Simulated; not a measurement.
**Ga₂HCl (singlet): correlated methods under varied settings at a displaced geometry (v1)**

Aim: run Ga₂HCl (singlet) at one geometry under a spread of methods and options, and see what each costs and gives.

The runs use an electronic-structure code, Gaussian basis; the settings change from run to run.

29 further runs of the same task are left out: 20 that didn't finish, 9 set aside as unsound or not needed.

## 1. What is computed

The geometry is a PBE0/def2-TZVP stationary point (not a proven minimum) with its atoms shifted at random (size 0.040 Å). No spin-orbit coupling is included. The filled d shell of Ga may be among the frozen orbitals whatever the setting's name suggests; the logs give the count.

4 atoms, charge 0, spin multiplicity 1.

Atoms are counted from 1 here; the program's logs count them from 0.

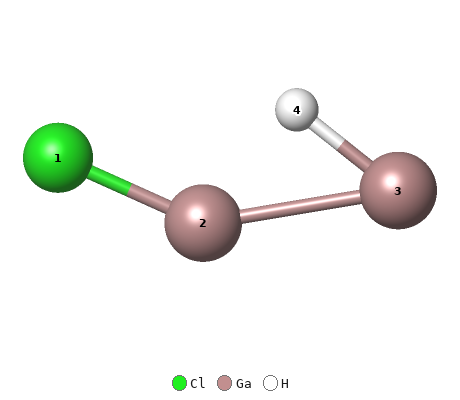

The structure; chlorine green, gallium pink, hydrogen white; atoms are numbered from 1 in the order of the file.

Coordinates:

```xyz
4

Cl   -0.0188    0.3912    2.7090
Ga   -0.0182   -0.4107    0.6530
Ga    0.0286    0.1939   -2.0224
H    -0.0612    1.2320   -0.5609
```

## 2. MP2 on RHF/6-31G

The input, in.yaml:

```yaml
crystal:
  periodic: [false, false, false]
  atoms:
    - {symbol: Cl, position_ang: [-0.018803, 0.391228, 2.708985]}
    - {symbol: Ga, position_ang: [-0.018185, -0.410670, 0.653000]}
    - {symbol: Ga, position_ang: [0.028630, 0.193926, -2.022366]}
    - {symbol: H, position_ang: [-0.061172, 1.232023, -0.560894]}
basis:
  gaussian: {orbitals: 6-31G, point_charges: [{charge: 1.00, position_ang: [4.635, 0.731, -0.548]}]}
magnetization: {spin_polarized: false}
correlation: {method: mp2, electrons: outside_noble_gas}
output: {forces: true}
```

Run with:

```bash
$ dft run in.yaml --threads 1 --pin off --events-out ev --progress --plain --max-ram 2393MiB
```

What it wrote:

```text
Functional definition: HF
  name "HF"
  cite "Fock, Z. Phys. 61, 126 (1930) doi:10.1007/BF01340294"
  parent pbe
  exchange = exact_x
  correlation = 0
675 factors; integrals over basis functions are off by at most 4.0e-4 eV
mean field evaluation 1: about -117168.9024 eV, gradient 1.4e1 eV
mean field evaluation 2: about -117168.9295 eV, gradient 1.4e1 eV
mean field evaluation 4: about -117169.8755 eV, gradient 1.3e0 eV
mean field evaluation 8: about -117169.8922 eV, gradient 5.5e-4 eV
mean field -117169.89224931 eV, -4305.9141195565 hartree, gradient 5.3e-6 eV, S^2 0.000000; 0 other end points of the search recorded, 0 dependent functions left out
33 core orbitals not correlated: weight in the atoms' cores, before any rotation towards them, 0.973 or more for the frozen orbitals, at most 0.031 for the correlated occupied ones
reference -117169.89224931 eV, -4305.9141195565 hartree; 7, 7 occupied and 33, 33 virtual orbitals, 675 factors
second order -2.97585569 eV of doubles, -0.00000000 eV of singles
the calculation of the forces begins
Total energy: -117172.86810500 eV, -4306.0234802361 hartree
Atom 0 at    -0.018803     0.391228     2.708985 Å, force     0.071181     0.425032     0.971178 eV/Å
Atom 1 at    -0.018185    -0.410670     0.653000 Å, force    -0.071627    -0.677714    -0.529257 eV/Å
Atom 2 at     0.028630     0.193926    -2.022366 Å, force    -0.027150    -0.067338    -0.613314 eV/Å
Atom 3 at    -0.061172     1.232023    -0.560894 Å, force    -0.045485     0.305848     0.123884 eV/Å
Dipole moment:    -0.321180    -0.141544    -0.749091 e Å
```

It took 11 s on 1 thread of Intel Xeon at 2.50GHz, shared host.

## 3. CISD/cc-pVDZ

The input, in.yaml:

```yaml
crystal:
  periodic: [false, false, false]
  atoms:
    - {symbol: Cl, position_ang: [-0.018803, 0.391228, 2.708985]}
    - {symbol: Ga, position_ang: [-0.018185, -0.410670, 0.653000]}
    - {symbol: Ga, position_ang: [0.028630, 0.193926, -2.022366]}
    - {symbol: H, position_ang: [-0.061172, 1.232023, -0.560894]}
basis:
  gaussian: {orbitals: cc-pVDZ}
correlation: {active_space: {ras: {orbitals: [7, 0, 37], electrons: 14, max_holes: 2, max_particles: 2}, fixed_orbitals: true}}
scf: {lower_state_search: full}
output: {forces: true}
```

The command is unchanged.

What it wrote:

```text
Functional definition: HF
  name "HF"
  cite "Fock, Z. Phys. 61, 126 (1930) doi:10.1007/BF01340294"
  parent pbe
  exchange = exact_x
  correlation = 0
884 factors; integrals over basis functions are off by at most 1.0e-3 eV
mean field evaluation 1: about -117186.2676 eV, gradient 1.5e1 eV
mean field evaluation 2: about -117186.2742 eV, gradient 1.5e1 eV
mean field evaluation 4: about -117187.3362 eV, gradient 1.3e0 eV
mean field evaluation 8: about -117187.3561 eV, gradient 4.3e-4 eV
mean field -117187.35614510 eV, -4306.5559058894 hartree, gradient 1.7e-6 eV, S^2 0.000000; 0 other end points of the search recorded, 0 dependent functions left out
reference -117187.35614510 eV, -4306.5559058894 hartree; 40, 40 occupied and 37, 37 virtual orbitals, 884 factors
state -117194.06053448 eV, -4306.8022876549 hartree
the calculation of the forces begins
Total energy: -117194.06053448 eV, -4306.8022876549 hartree
Atom 0 at    -0.018803     0.391228     2.708985 Å, force    -0.005135     0.111389     0.203472 eV/Å
Atom 1 at    -0.018185    -0.410670     0.653000 Å, force     0.005668    -0.246622    -0.006311 eV/Å
Atom 2 at     0.028630     0.193926    -2.022366 Å, force    -0.002035     0.033420    -0.170239 eV/Å
Atom 3 at    -0.061172     1.232023    -0.560894 Å, force     0.001503     0.101813    -0.026922 eV/Å
Dipole moment:    -0.001872    -0.076980    -0.619787 e Å
```

It took 21 s on 1 thread of Intel Xeon at 2.50GHz, shared host; peak memory 0.27 GiB.

From the report: 95,572 determinants.

## 4. MP2 on UHF/cc-pVDZ

in.yaml, as its differences from that of step 3:

```diff
@@ -9,4 +9,5 @@
   gaussian: {orbitals: cc-pVDZ}
-correlation: {active_space: {ras: {orbitals: [7, 0, 37], electrons: 14, max_holes: 2, max_particles: 2}, fixed_orbitals: true}}
-scf: {lower_state_search: full}
+magnetization: {spin_polarized: true, initial_magnetization: 0}
+correlation: {method: mp2, electrons: outside_noble_gas}
+scf: {lower_state_search: off}
 output: {forces: true}
```

Launched as before.

What it wrote:

```text
Functional definition: HF
  name "HF"
  cite "Fock, Z. Phys. 61, 126 (1930) doi:10.1007/BF01340294"
  parent pbe
  exchange = exact_x
  correlation = 0
these checks for a lower state are left out or cut short: starts, cluster_reference, orbital_swaps, neighbouring_geometries, increment
884 factors; integrals over basis functions are off by at most 1.0e-3 eV
mean field evaluation 1: about -117186.2676 eV, gradient 1.0e1 eV
mean field evaluation 2: about -117186.2742 eV, gradient 1.0e1 eV
mean field evaluation 4: about -117187.3365 eV, gradient 9.4e-1 eV
mean field evaluation 8: about -117187.3561 eV, gradient 2.3e-3 eV
mean field -117187.35614510 eV, -4306.5559058894 hartree, gradient 2.8e-6 eV, S^2 0.000000; 0 other end points of the search recorded, 0 dependent functions left out
33 core orbitals not correlated: weight in the atoms' cores, before any rotation towards them, 0.992 or more for the frozen orbitals, at most 0.015 for the correlated occupied ones
reference -117187.35614510 eV, -4306.5559058894 hartree; 7, 7 occupied and 37, 37 virtual orbitals, 884 factors
second order -6.51972186 eV of doubles, -0.00000000 eV of singles
the calculation of the forces begins
Total energy: -117193.87586695 eV, -4306.7955012484 hartree
Atom 0 at    -0.018803     0.391228     2.708985 Å, force    -0.004022     0.033035     0.066141 eV/Å
Atom 1 at    -0.018185    -0.410670     0.653000 Å, force     0.004910    -0.108798     0.053284 eV/Å
Atom 2 at     0.028630     0.193926    -2.022366 Å, force    -0.000159    -0.013834    -0.134198 eV/Å
Atom 3 at    -0.061172     1.232023    -0.560894 Å, force    -0.000729     0.089596     0.014774 eV/Å
Dipole moment:    -0.002164    -0.076969    -0.592188 e Å
Checks for a lower state left out: starts, cluster_reference, orbital_swaps, neighbouring_geometries, increment
```

Wall time 18 s (1 thread of Intel Xeon at 2.50GHz, shared host); peak memory 0.27 GiB.

From the report: ⟨S²⟩ of the determinant 0.000 (pure singlet: 0.00).

## 5. BCCD on UHF/6-31G

in.yaml, as its differences from that of step 4:

```diff
@@ -8,6 +8,6 @@
 basis:
-  gaussian: {orbitals: cc-pVDZ}
+  gaussian: {orbitals: 6-31G, fitting: {mean_field: def2-universal-jkfit}}
 magnetization: {spin_polarized: true, initial_magnetization: 0}
-correlation: {method: mp2, electrons: outside_noble_gas}
-scf: {lower_state_search: off}
+hamiltonian: {pseudopotentials: {relativity: scalar}}
+correlation: {method: bccd, electrons: outside_noble_gas}
 output: {forces: true}
```

Same command.

What it wrote:

```text
Functional definition: HF
  name "HF"
  cite "Fock, Z. Phys. 61, 126 (1930) doi:10.1007/BF01340294"
  parent pbe
  exchange = exact_x
  correlation = 0
678 factors; integrals over basis functions are off by at most 9.8e-2 eV
mean field evaluation 1: about -118032.0158 eV, gradient 1.0e1 eV
mean field evaluation 2: about -118032.8429 eV, gradient 4.4e0 eV
mean field evaluation 4: about -118032.9785 eV, gradient 3.0e-1 eV
mean field evaluation 8: about -118032.0159 eV, gradient 1.0e1 eV
mean field evaluation 16: about -118032.9757 eV, gradient 1.6e-1 eV
mean field evaluation 32: about -118030.5717 eV, gradient 4.6e-1 eV
mean field evaluation 64: about -118030.6637 eV, gradient 1.8e-1 eV
mean field evaluation 96: about -118029.9959 eV, gradient 5.9e-1 eV
mean field -118032.98027062 eV, -4337.6320193176 hartree, gradient 1.9e-6 eV, S^2 0.000000; 5 other end points of the search recorded, 0 dependent functions left out
determinant -118032.98027062 eV, -4337.6320193176 hartree, with singles and doubles -118036.71018178 eV, -4337.7690910248 hartree
determinant -118030.66572384 eV, -4337.5469612923 hartree, with singles and doubles -118034.27966867 eV, -4337.6797713152 hartree
33 core orbitals not correlated: weight in the atoms' cores, before any rotation towards them, 0.958 or more for the frozen orbitals, at most 0.043 for the correlated occupied ones
reference -118032.98027062 eV, -4337.6320193176 hartree; 7, 7 occupied and 33, 33 virtual orbitals, 678 factors
second order -2.94646001 eV of doubles, -0.00000000 eV of singles
cycle   1  -3.71952985 eV  change   -1.1e-1 eV  update   2.3e-2
cycle   2  -3.72529550 eV  change   -5.8e-3 eV  update   6.3e-3
cycle   3  -3.72591098 eV  change   -6.2e-4 eV  update   2.8e-3
cycle   4  -3.72678453 eV  change   -8.7e-4 eV  update   8.1e-4
cycle   5  -3.72664728 eV  change    1.4e-4 eV  update   3.6e-4
cycle   6  -3.72667721 eV  change   -3.0e-5 eV  update   1.4e-4
cycle   7  -3.72665317 eV  change    2.4e-5 eV  update   4.9e-5
cycle   8  -3.72664661 eV  change    6.6e-6 eV  update   1.9e-5
cycle   9  -3.72664349 eV  change    3.1e-6 eV  update   8.1e-6
cycle  10  -3.72664155 eV  change    1.9e-6 eV  update   3.4e-6
cycle  11  -3.72664187 eV  change   -3.2e-7 eV  update   1.7e-6
cycle  12  -3.72664222 eV  change   -3.5e-7 eV  update   8.6e-7
cycle  13  -3.72664241 eV  change   -1.8e-7 eV  update   5.1e-7
cycle  14  -3.72664243 eV  change   -2.6e-8 eV  update   2.9e-7
the calculation of the forces begins
Total energy: -118036.70691305 eV, -4337.7689709011 hartree
Relativity: scalar
Atom 0 at    -0.018803     0.391228     2.708985 Å, force    -0.002888     0.507167     1.186813 eV/Å
Atom 1 at    -0.018185    -0.410670     0.653000 Å, force     0.001546    -0.794180    -0.715154 eV/Å
Atom 2 at     0.028630     0.193926    -2.022366 Å, force     0.016862    -0.055292    -0.576265 eV/Å
Atom 3 at    -0.061172     1.232023    -0.560894 Å, force    -0.015521     0.342305     0.104606 eV/Å
Dipole moment:     0.001239    -0.117230    -0.919630 e Å
```

Run time: 52 s. Hardware: 1 thread of Intel Xeon at 2.50GHz, shared host.

From the report: ⟨S²⟩ of the determinant 0.000 (pure singlet: 0.00); correlation -3.7266 eV; largest double amplitude 0.06.

(Continued in part 2 of 2.)
